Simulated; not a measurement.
# AsBr+ (quartet): PBE, BLYP, r2SCAN, B97M-V, PBE0, B3LYP, wB97M-V, B2PLYP over vertical gaps between states, def2-QZVPP

Aim: run AsBr+ (quartet) with these functionals over vertical gaps between states, and hold them against the top wave-function level at the same points.

The runs use an electronic-structure code, Gaussian basis; def2-QZVPP, all electrons in the functionals, frozen cores in the correlation of double hybrids and RPA.

To be run: PBE, BLYP, r2SCAN, B97M-V, PBE0, B3LYP, wB97M-V, B2PLYP, at charge 1, quartet; charge 1, doublet; charge 1, sextet.

6 further runs of the same task are left out: 6 set aside as unsound or not needed.

### Step 1. What is computed

The geometry is a PBE0/def2-TZVP stationary point (not a proven minimum). No spin-orbit coupling is included. The filled d shell of As, Br may be among the frozen orbitals whatever the setting's name suggests; the logs give the count.

2 atoms, charge 1, spin multiplicity 4.

Atoms are counted from 1 here; the program's logs count them from 0.

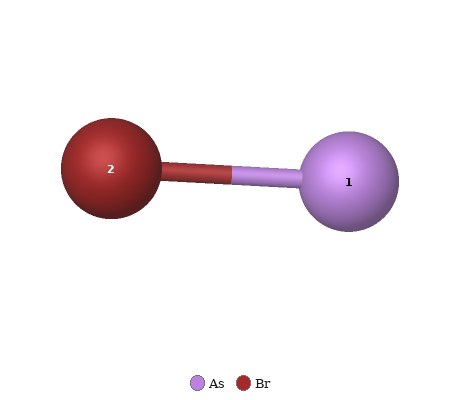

The geometry (arsenic purple, bromine red); atoms are numbered from 1 in the order of the file.

No dispersion term is added; B97M-V, wB97M-V hold VV10 nonlocal correlation. B3LYP takes the VWN-RPA correlation.

The geometry shown and the zero of energy belong to the point charge 1, quartet. The yardstick, RCCSD(T), and other wave-function levels (R restricted, U unrestricted, valence and pair active spaces) come from earlier runs.

### Step 2. PBE, charge 1, quartet

The input, in.yaml:

```yaml
crystal:
  periodic: [false, false, false]
  atoms:
    - {symbol: As, position_ang: [0.000000, 0.000000, 0.000000]}
    - {symbol: Br, position_ang: [0.000000, 0.000000, 2.551500]}
basis:
  gaussian: {orbitals: "def2-QZVPP.json"}
total_charge: 1
magnetization: {spin_polarized: true, initial_magnetization: 3}
hamiltonian: {xc: {name: PBE}}
output: {orbitals: {seedname: orbitals}}
```

Command:

```bash
$ dft run in.yaml --threads 1 --pin off --events-out ev --progress --plain --max-ram 2393MiB
```

What it wrote:

```text
Functional definition: PBE
  name "PBE"
  cite "Perdew, Burke & Ernzerhof, Phys. Rev. Lett. 77, 3865 (1996) doi:10.1103/PhysRevLett.77.3865"
  parent pbe
  parameter kappa = 0.804
  parameter beta = 0.06672455060314922
  exchange = pbe_x(kappa = kappa, mu = beta*pi^2/3)
  correlation = pbe_c(beta = beta)
960 factors; their error is unknown
mean field evaluation 1: about -130858.7454 eV, gradient 1.4e1 eV
mean field evaluation 2: about -130857.9512 eV, gradient 2.1e1 eV
mean field evaluation 4: about -130859.6414 eV, gradient 2.2e0 eV
mean field evaluation 8: about -130859.6497 eV, gradient 1.5e-1 eV
mean field evaluation 16: about -130859.6498 eV, gradient 1.4e-5 eV
mean field evaluation 32: about -130859.6501 eV, gradient 3.0e-4 eV
mean field evaluation 64: about -130855.7562 eV, gradient 1.3e1 eV
mean field -130859.64976324 eV, -4809.0034289426 hartree, gradient 1.4e-5 eV, S^2 3.755282; 9 other end points of the search recorded, 0 dependent functions left out
reference -130859.64979995 eV, -4809.0034302917 hartree; 35, 32 occupied and 143, 146 virtual orbitals, 960 factors
Total energy: -130859.64979995 eV, -4809.0034302917 hartree
```

It took 18 s on 1 thread of Arm Neoverse V2, shared host; peak memory 0.39 GiB.

From the report: ⟨S²⟩ of the determinant 3.755 (pure quartet: 3.75).

### Step 3. PBE, charge 1, doublet

Edit in.yaml of step 2 so:

```diff
@@ -8,3 +8,3 @@
 total_charge: 1
-magnetization: {spin_polarized: true, initial_magnetization: 3}
+magnetization: {spin_polarized: true, initial_magnetization: 1}
 hamiltonian: {xc: {name: PBE}}
```

Launched as before.

What it wrote (excerpt; [...] marks lines left out):

```text
Functional definition: PBE
  name "PBE"
  cite "Perdew, Burke & Ernzerhof, Phys. Rev. Lett. 77, 3865 (1996) doi:10.1103/PhysRevLett.77.3865"
  parent pbe
[...]
960 factors; their error is unknown
[...]
mean field -130861.31075293 eV, -4809.0644691880 hartree, gradient 2.1e-5 eV, S^2 0.783603; 8 other end points of the search recorded, 0 dependent functions left out
reference -130861.31078672 eV, -4809.0644704296 hartree; 34, 33 occupied and 144, 145 virtual orbitals, 960 factors
Total energy: -130861.31078672 eV, -4809.0644704296 hartree
```

It took 23 s on 1 thread of Arm Neoverse V2, shared host; peak memory 0.38 GiB.

From the report: ⟨S²⟩ of the determinant 0.784 (pure doublet: 0.75).

From charge 1, quartet: -1.661 eV.

### Step 4. PBE, charge 1, sextet

Edit in.yaml of step 3 so:

```diff
@@ -8,3 +8,3 @@
 total_charge: 1
-magnetization: {spin_polarized: true, initial_magnetization: 1}
+magnetization: {spin_polarized: true, initial_magnetization: 5}
 hamiltonian: {xc: {name: PBE}}
```

The command is unchanged.

What it wrote:

```text
Functional definition: PBE
  name "PBE"
  cite "Perdew, Burke & Ernzerhof, Phys. Rev. Lett. 77, 3865 (1996) doi:10.1103/PhysRevLett.77.3865"
  parent pbe
  parameter kappa = 0.804
  parameter beta = 0.06672455060314922
  exchange = pbe_x(kappa = kappa, mu = beta*pi^2/3)
  correlation = pbe_c(beta = beta)
960 factors; their error is unknown
mean field evaluation 1: about -130852.7217 eV, gradient 1.5e1 eV
mean field evaluation 2: about -130847.0830 eV, gradient 3.3e1 eV
mean field evaluation 4: about -130854.6528 eV, gradient 7.0e0 eV
mean field evaluation 8: about -130854.8640 eV, gradient 1.8e0 eV
mean field evaluation 16: about -130854.8693 eV, gradient 2.2e-3 eV
mean field evaluation 32: about -130853.7069 eV, gradient 1.0e1 eV
mean field evaluation 64: about -130854.8493 eV, gradient 1.3e0 eV
mean field -130854.86933302 eV, -4808.8277513725 hartree, gradient 1.1e-5 eV, S^2 8.753055; 6 other end points of the search recorded, 0 dependent functions left out
reference -130854.86937037 eV, -4808.8277527450 hartree; 36, 31 occupied and 142, 147 virtual orbitals, 960 factors
Total energy: -130854.86937037 eV, -4808.8277527450 hartree
```

Run time: 16 s. Hardware: 1 thread of Arm Neoverse V2, shared host; peak memory 0.35 GiB.

From the report: ⟨S²⟩ of the determinant 8.753 (pure sextet: 8.75).

From charge 1, quartet: +4.780 eV.

### Step 5. BLYP, charge 1, quartet

Edit in.yaml of step 4 so:

```diff
@@ -8,4 +8,3 @@
 total_charge: 1
-magnetization: {spin_polarized: true, initial_magnetization: 5}
-hamiltonian: {xc: {name: PBE}}
-output: {orbitals: {seedname: orbitals}}
+magnetization: {spin_polarized: true, initial_magnetization: 3}
+hamiltonian: {xc: {name: BLYP}}
```

Same command.

What it wrote (excerpt; [...] marks lines left out):

```text
Functional definition: BLYP
  name "BLYP"
  cite "Becke, Phys. Rev. A 38, 3098 (1988) doi:10.1103/PhysRevA.38.3098"
  cite "Lee, Yang & Parr, Phys. Rev. B 37, 785 (1988) doi:10.1103/PhysRevB.37.785"
[...]
960 factors; their error is unknown
[...]
mean field -130881.64571049 eV, -4809.8117650946 hartree, gradient 1.4e-5 eV, S^2 3.753634; 7 other end points of the search recorded, 0 dependent functions left out
reference -130881.64597383 eV, -4809.8117747725 hartree; 35, 32 occupied and 143, 146 virtual orbitals, 960 factors
Total energy: -130881.64597383 eV, -4809.8117747725 hartree
```

Run time: 15 s. Hardware: 1 thread of Arm Neoverse V2, shared host; peak memory 0.39 GiB.

From the report: ⟨S²⟩ of the determinant 3.754 (pure quartet: 3.75).

### Step 6. BLYP, charge 1, doublet

Edit in.yaml of step 5 so:

```diff
@@ -8,3 +8,3 @@
 total_charge: 1
-magnetization: {spin_polarized: true, initial_magnetization: 3}
+magnetization: {spin_polarized: true, initial_magnetization: 1}
 hamiltonian: {xc: {name: BLYP}}
```

Same command.

What it wrote (excerpt; [...] marks lines left out):

```text
Functional definition: BLYP
  name "BLYP"
  cite "Becke, Phys. Rev. A 38, 3098 (1988) doi:10.1103/PhysRevA.38.3098"
  cite "Lee, Yang & Parr, Phys. Rev. B 37, 785 (1988) doi:10.1103/PhysRevB.37.785"
[...]
960 factors; their error is unknown
[...]
mean field -130883.43491113 eV, -4809.8775170056 hartree, gradient 1.2e-5 eV, S^2 0.765501; 10 other end points of the search recorded, 0 dependent functions left out
reference -130883.43516886 eV, -4809.8775264769 hartree; 34, 33 occupied and 144, 145 virtual orbitals, 960 factors
Total energy: -130883.43516886 eV, -4809.8775264769 hartree
```

It took 27 s on 1 thread of Arm Neoverse V2, shared host; peak memory 0.38 GiB.

From the report: ⟨S²⟩ of the determinant 0.766 (pure doublet: 0.75).

From charge 1, quartet: -1.789 eV.

### Step 7. BLYP, charge 1, sextet

Edit in.yaml of step 6 so:

```diff
@@ -8,3 +8,3 @@
 total_charge: 1
-magnetization: {spin_polarized: true, initial_magnetization: 1}
+magnetization: {spin_polarized: true, initial_magnetization: 5}
 hamiltonian: {xc: {name: BLYP}}
```

The command is unchanged.

What it wrote (excerpt; [...] marks lines left out):

```text
Functional definition: BLYP
  name "BLYP"
  cite "Becke, Phys. Rev. A 38, 3098 (1988) doi:10.1103/PhysRevA.38.3098"
  cite "Lee, Yang & Parr, Phys. Rev. B 37, 785 (1988) doi:10.1103/PhysRevB.37.785"
[...]
960 factors; their error is unknown
[...]
mean field -130876.61494357 eV, -4809.6268878202 hartree, gradient 4.7e-6 eV, S^2 8.752373; 6 other end points of the search recorded, 0 dependent functions left out
reference -130876.61520162 eV, -4809.6268973034 hartree; 36, 31 occupied and 142, 147 virtual orbitals, 960 factors
Total energy: -130876.61520162 eV, -4809.6268973034 hartree
```

Run time: 17 s. Hardware: 1 thread of Arm Neoverse V2, shared host; peak memory 0.35 GiB.

From the report: ⟨S²⟩ of the determinant 8.752 (pure sextet: 8.75).

From charge 1, quartet: +5.031 eV.

### Step 8. r2SCAN, charge 1, quartet

Edit in.yaml of step 7 so:

```diff
@@ -8,3 +8,3 @@
 total_charge: 1
-magnetization: {spin_polarized: true, initial_magnetization: 5}
-hamiltonian: {xc: {name: BLYP}}
+magnetization: {spin_polarized: true, initial_magnetization: 3}
+hamiltonian: {xc: {name: r2SCAN}}
```

Same command.

What it wrote (excerpt; [...] marks lines left out):

```text
Functional definition: r2SCAN
  name "r2SCAN"
  cite "Furness, Kaplan, Ning, Perdew & Sun, J. Phys. Chem. Lett. 11, 8208 (2020) doi:10.1021/acs.jpclett.0c02405"
  cite "Furness, Kaplan, Ning, Perdew & Sun, J. Phys. Chem. Lett. 11, 9248 (2020) doi:10.1021/acs.jpclett.0c03077"
  parent r2scan
[...]
960 factors; their error is unknown
[...]
mean field -130878.36496481 eV, -4809.6911999149 hartree, gradient 3.3e-5 eV, S^2 3.762310; 6 other end points of the search recorded, 0 dependent functions left out
reference -130878.36497883 eV, -4809.6912004299 hartree; 35, 32 occupied and 143, 146 virtual orbitals, 960 factors
Total energy: -130878.36497883 eV, -4809.6912004299 hartree
```

It took 36 s on 1 thread of Arm Neoverse V2, shared host; peak memory 0.39 GiB.

From the report: ⟨S²⟩ of the determinant 3.762 (pure quartet: 3.75).

### Step 9. r2SCAN, charge 1, doublet

Edit in.yaml of step 8 so:

```diff
@@ -8,3 +8,3 @@
 total_charge: 1
-magnetization: {spin_polarized: true, initial_magnetization: 3}
+magnetization: {spin_polarized: true, initial_magnetization: 1}
 hamiltonian: {xc: {name: r2SCAN}}
```

Launched as before.

What it wrote (excerpt; [...] marks lines left out):

```text
Functional definition: r2SCAN
  name "r2SCAN"
  cite "Furness, Kaplan, Ning, Perdew & Sun, J. Phys. Chem. Lett. 11, 8208 (2020) doi:10.1021/acs.jpclett.0c02405"
  cite "Furness, Kaplan, Ning, Perdew & Sun, J. Phys. Chem. Lett. 11, 9248 (2020) doi:10.1021/acs.jpclett.0c03077"
  parent r2scan
[...]
960 factors; their error is unknown
[...]
mean field -130879.74838256 eV, -4809.7420395792 hartree, gradient 1.8e-5 eV, S^2 0.816259; 7 other end points of the search recorded, 0 dependent functions left out
reference -130879.74839603 eV, -4809.7420400745 hartree; 34, 33 occupied and 144, 145 virtual orbitals, 960 factors
Total energy: -130879.74839603 eV, -4809.7420400745 hartree
```

Wall time 73 s (1 thread of Arm Neoverse V2, shared host); peak memory 0.46 GiB.

From the report: ⟨S²⟩ of the determinant 0.816 (pure doublet: 0.75).

From charge 1, quartet: -1.383 eV.

### Step 10. r2SCAN, charge 1, sextet

Edit in.yaml of step 9 so:

```diff
@@ -8,3 +8,3 @@
 total_charge: 1
-magnetization: {spin_polarized: true, initial_magnetization: 1}
+magnetization: {spin_polarized: true, initial_magnetization: 5}
 hamiltonian: {xc: {name: r2SCAN}}
```

Launched as before.

What it wrote (excerpt; [...] marks lines left out):

```text
Functional definition: r2SCAN
  name "r2SCAN"
  cite "Furness, Kaplan, Ning, Perdew & Sun, J. Phys. Chem. Lett. 11, 8208 (2020) doi:10.1021/acs.jpclett.0c02405"
  cite "Furness, Kaplan, Ning, Perdew & Sun, J. Phys. Chem. Lett. 11, 9248 (2020) doi:10.1021/acs.jpclett.0c03077"
  parent r2scan
[...]
960 factors; their error is unknown
[...]
mean field -130873.71432190 eV, -4809.5202919402 hartree, gradient 4.1e-6 eV, S^2 8.755906; 6 other end points of the search recorded, 0 dependent functions left out
reference -130873.71433612 eV, -4809.5202924626 hartree; 36, 31 occupied and 142, 147 virtual orbitals, 960 factors
Total energy: -130873.71433612 eV, -4809.5202924626 hartree
```

Run time: 38 s. Hardware: 1 thread of Arm Neoverse V2, shared host; peak memory 0.39 GiB.

From the report: ⟨S²⟩ of the determinant 8.756 (pure sextet: 8.75).

From charge 1, quartet: +4.651 eV.

### Step 11. B97M-V, charge 1, quartet

Edit in.yaml of step 10 so:

```diff
@@ -8,3 +8,3 @@
 total_charge: 1
-magnetization: {spin_polarized: true, initial_magnetization: 5}
-hamiltonian: {xc: {name: r2SCAN}}
+magnetization: {spin_polarized: true, initial_magnetization: 3}
+hamiltonian: {xc: {name: B97M-V}}
```

The command is unchanged.

What it wrote (excerpt; [...] marks lines left out):

```text
Functional definition: B97M-V
  name "B97M-V"
  cite "Mardirossian & Head-Gordon, J. Chem. Phys. 142, 074111 (2015) doi:10.1063/1.4907719"
  cite "Becke, J. Chem. Phys. 107, 8554 (1997) doi:10.1063/1.475007"
  cite "Vydrov & Van Voorhis, J. Chem. Phys. 133, 244103 (2010) doi:10.1063/1.3521275"
  # Of w^i u^j: cxij and so on, Table III.
[...]
  gx(w, u) = cx00 + cx01*u + cx02*u^2 + (cx10 + cx11*u)*w
  gss(w, u) = css00 + css02*u^2 + css10*w + (css32*w^3 + css42*w^4)*u^2
  gos(w, u) = cos00 + cos01*u + cos03*u^3 + cos10*w + cos32*w^3*u^2
[...]
      + integral(e_c_pw_mod_opposite_spin*gos(b97_w_opposite, b97_u_opposite)) + vv10(b, c)
960 factors; their error is unknown
[...]
mean field -130855.07345019 eV, -4808.8352525402 hartree, gradient 4.4e-5 eV, S^2 3.758549; 6 other end points of the search recorded, 0 dependent functions left out
reference -130855.07350226 eV, -4808.8352544535 hartree; 35, 32 occupied and 143, 146 virtual orbitals, 960 factors
Total energy: -130855.07350226 eV, -4808.8352544535 hartree
```

It took 50 s on 1 thread of Arm Neoverse V2, shared host; peak memory 0.45 GiB.

From the report: ⟨S²⟩ of the determinant 3.759 (pure quartet: 3.75).

### Step 12. B97M-V, charge 1, doublet

Edit in.yaml of step 11 so:

```diff
@@ -8,3 +8,3 @@
 total_charge: 1
-magnetization: {spin_polarized: true, initial_magnetization: 3}
+magnetization: {spin_polarized: true, initial_magnetization: 1}
 hamiltonian: {xc: {name: B97M-V}}
```

Launched as before.

What it wrote (excerpt; [...] marks lines left out):

```text
Functional definition: B97M-V
  name "B97M-V"
  cite "Mardirossian & Head-Gordon, J. Chem. Phys. 142, 074111 (2015) doi:10.1063/1.4907719"
  cite "Becke, J. Chem. Phys. 107, 8554 (1997) doi:10.1063/1.475007"
  cite "Vydrov & Van Voorhis, J. Chem. Phys. 133, 244103 (2010) doi:10.1063/1.3521275"
  # Of w^i u^j: cxij and so on, Table III.
[...]
  gx(w, u) = cx00 + cx01*u + cx02*u^2 + (cx10 + cx11*u)*w
  gss(w, u) = css00 + css02*u^2 + css10*w + (css32*w^3 + css42*w^4)*u^2
  gos(w, u) = cos00 + cos01*u + cos03*u^3 + cos10*w + cos32*w^3*u^2
[...]
      + integral(e_c_pw_mod_opposite_spin*gos(b97_w_opposite, b97_u_opposite)) + vv10(b, c)
960 factors; their error is unknown
[...]
mean field -130856.48344711 eV, -4808.8870689712 hartree, gradient 2.4e-5 eV, S^2 0.798009; 7 other end points of the search recorded, 0 dependent functions left out
reference -130856.48349618 eV, -4808.8870707743 hartree; 34, 33 occupied and 144, 145 virtual orbitals, 960 factors
Total energy: -130856.48349618 eV, -4808.8870707743 hartree
```

Wall time 61 s (1 thread of Arm Neoverse V2, shared host); peak memory 0.48 GiB.

From the report: ⟨S²⟩ of the determinant 0.798 (pure doublet: 0.75).

From charge 1, quartet: -1.410 eV.

### Step 13. B97M-V, charge 1, sextet

Edit in.yaml of step 12 so:

```diff
@@ -8,3 +8,3 @@
 total_charge: 1
-magnetization: {spin_polarized: true, initial_magnetization: 1}
+magnetization: {spin_polarized: true, initial_magnetization: 5}
 hamiltonian: {xc: {name: B97M-V}}
```

The command is unchanged.

What it wrote (excerpt; [...] marks lines left out):

```text
Functional definition: B97M-V
  name "B97M-V"
  cite "Mardirossian & Head-Gordon, J. Chem. Phys. 142, 074111 (2015) doi:10.1063/1.4907719"
  cite "Becke, J. Chem. Phys. 107, 8554 (1997) doi:10.1063/1.475007"
  cite "Vydrov & Van Voorhis, J. Chem. Phys. 133, 244103 (2010) doi:10.1063/1.3521275"
  # Of w^i u^j: cxij and so on, Table III.
[...]
  gx(w, u) = cx00 + cx01*u + cx02*u^2 + (cx10 + cx11*u)*w
  gss(w, u) = css00 + css02*u^2 + css10*w + (css32*w^3 + css42*w^4)*u^2
  gos(w, u) = cos00 + cos01*u + cos03*u^3 + cos10*w + cos32*w^3*u^2
[...]
      + integral(e_c_pw_mod_opposite_spin*gos(b97_w_opposite, b97_u_opposite)) + vv10(b, c)
960 factors; their error is unknown
[...]
mean field -130850.33543952 eV, -4808.6611338596 hartree, gradient 3.7e-6 eV, S^2 8.756337; 7 other end points of the search recorded, 0 dependent functions left out
reference -130850.33549211 eV, -4808.6611357920 hartree; 36, 31 occupied and 142, 147 virtual orbitals, 960 factors
Total energy: -130850.33549211 eV, -4808.6611357920 hartree
```

Wall time 69 s (1 thread of Arm Neoverse V2, shared host); peak memory 0.46 GiB.

From the report: ⟨S²⟩ of the determinant 8.756 (pure sextet: 8.75).

From charge 1, quartet: +4.738 eV.

### Step 14. PBE0, charge 1, quartet

Edit in.yaml of step 13 so:

```diff
@@ -8,3 +8,4 @@
 total_charge: 1
-magnetization: {spin_polarized: true, initial_magnetization: 5}
-hamiltonian: {xc: {name: B97M-V}}
+magnetization: {spin_polarized: true, initial_magnetization: 3}
+hamiltonian: {xc: {name: PBE0}}
+output: {orbitals: {seedname: orbitals}}
```

The command is unchanged.

What it wrote:

```text
Functional definition: PBE0
  name "PBE0"
  cite "Adamo & Barone, J. Chem. Phys. 110, 6158 (1999) doi:10.1063/1.478522"
  cite "Perdew, Burke & Ernzerhof, Phys. Rev. Lett. 77, 3865 (1996) doi:10.1103/PhysRevLett.77.3865"
  parent pbe
  parameter a = 0.25
  parameter kappa = 0.804
  parameter beta = 0.06672455060314922
  exchange = (1 - a)*pbe_x(kappa = kappa, mu = beta*pi^2/3) + a*exact_x
  correlation = pbe_c(beta = beta)
1107 factors; their error is unknown
mean field evaluation 1: about -130862.7502 eV, gradient 1.1e1 eV
mean field evaluation 2: about -130862.9201 eV, gradient 1.2e1 eV
mean field evaluation 4: about -130863.3275 eV, gradient 9.2e-1 eV
mean field evaluation 8: about -130863.6500 eV, gradient 2.4e-2 eV
mean field evaluation 16: about -130863.6500 eV, gradient 1.9e-5 eV
mean field -130863.64996261 eV, -4809.1504335580 hartree, gradient 1.9e-5 eV, S^2 3.757887; 1 other end points of the search recorded, 0 dependent functions left out
reference -130863.64999038 eV, -4809.1504345786 hartree; 35, 32 occupied and 143, 146 virtual orbitals, 1107 factors
Total energy: -130863.64999038 eV, -4809.1504345786 hartree
```

It took 11 s on 1 thread of Arm Neoverse V2, shared host; peak memory 0.5 GiB.

From the report: ⟨S²⟩ of the determinant 3.758 (pure quartet: 3.75).

### Step 15. PBE0, charge 1, doublet

Edit in.yaml of step 14 so:

```diff
@@ -8,3 +8,3 @@
 total_charge: 1
-magnetization: {spin_polarized: true, initial_magnetization: 3}
+magnetization: {spin_polarized: true, initial_magnetization: 1}
 hamiltonian: {xc: {name: PBE0}}
```

Launched as before.

What it wrote (excerpt; [...] marks lines left out):

```text
Functional definition: PBE0
  name "PBE0"
  cite "Adamo & Barone, J. Chem. Phys. 110, 6158 (1999) doi:10.1063/1.478522"
  cite "Perdew, Burke & Ernzerhof, Phys. Rev. Lett. 77, 3865 (1996) doi:10.1103/PhysRevLett.77.3865"
  parent pbe
[...]
1107 factors; their error is unknown
[...]
mean field -130864.91230484 eV, -4809.1968237796 hartree, gradient 1.9e-5 eV, S^2 0.818906; 2 other end points of the search recorded, 0 dependent functions left out
reference -130864.91233065 eV, -4809.1968247278 hartree; 34, 33 occupied and 144, 145 virtual orbitals, 1107 factors
Total energy: -130864.91233065 eV, -4809.1968247278 hartree
```

Wall time 14 s (1 thread of Arm Neoverse V2, shared host); peak memory 0.5 GiB.

From the report: ⟨S²⟩ of the determinant 0.819 (pure doublet: 0.75).

From charge 1, quartet: -1.262 eV.

### Step 16. PBE0, charge 1, sextet

Edit in.yaml of step 15 so:

```diff
@@ -8,3 +8,3 @@
 total_charge: 1
-magnetization: {spin_polarized: true, initial_magnetization: 1}
+magnetization: {spin_polarized: true, initial_magnetization: 5}
 hamiltonian: {xc: {name: PBE0}}
```

Same command.

What it wrote (excerpt; [...] marks lines left out):

```text
Functional definition: PBE0
  name "PBE0"
  cite "Adamo & Barone, J. Chem. Phys. 110, 6158 (1999) doi:10.1063/1.478522"
  cite "Perdew, Burke & Ernzerhof, Phys. Rev. Lett. 77, 3865 (1996) doi:10.1103/PhysRevLett.77.3865"
  parent pbe
[...]
1107 factors; their error is unknown
[...]
mean field -130858.99754775 eV, -4808.9794604654 hartree, gradient 1.5e-5 eV, S^2 8.754287; 5 other end points of the search recorded, 0 dependent functions left out
reference -130858.99757645 eV, -4808.9794615203 hartree; 36, 31 occupied and 142, 147 virtual orbitals, 1107 factors
Total energy: -130858.99757645 eV, -4808.9794615203 hartree
```

Wall time 33 s (1 thread of Arm Neoverse V2, shared host); peak memory 0.55 GiB.

From the report: ⟨S²⟩ of the determinant 8.754 (pure sextet: 8.75).

From charge 1, quartet: +4.652 eV.

(Part 1 of 2 ends here.)
